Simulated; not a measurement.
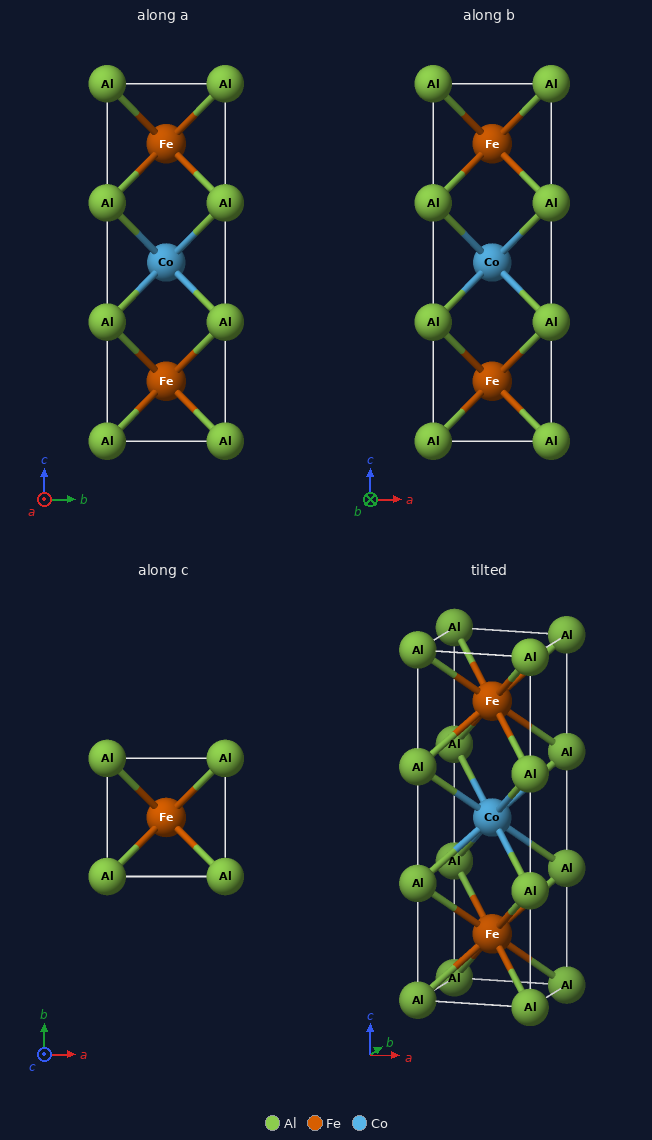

View along the a axis, along the b axis, along the c axis and slightly off an axis, drawn as a ball-and-stick model. The box is the conventional unit cell; atoms on or close to its faces, edges and corners are drawn wherever they repeat.

Lattice parameters: a = 2.858 Å, b = 2.858 Å, c = 8.651 Å, α = 90.00°, β = 90.00°, γ = 90.00°. Put a along x and b in the xy plane.

Question: Express the structure as a POSCAR file, with free fractional coordinates to two decimals.

Answer:
```
Al Fe Co
1.0
     2.858    0.000    0.000
     0.000    2.858    0.000
     0.000    0.000    8.651
Al Fe Co
3 2 1
Direct
  0.00 0.00 0.00
  0.00 0.00 0.3333
  0.00 0.00 0.6667
  0.50 0.50 0.17
  0.50 0.50 0.83
  0.50 0.50 0.50
```

Its origin is a structure type filled with these elements by a generator (whether the compound takes this form wasn't checked). Cell shown after relaxation with DFT PBE, scalar-relativistic, plane waves, PAW.

Timing: the PBE cell relaxation behind this (6 atoms in its input) needed 3.6 min on one thread of Intel Xeon 6975P-C (Granite Rapids), with a peak memory of 0.84 GiB. The host was shared, and the program was a development build.
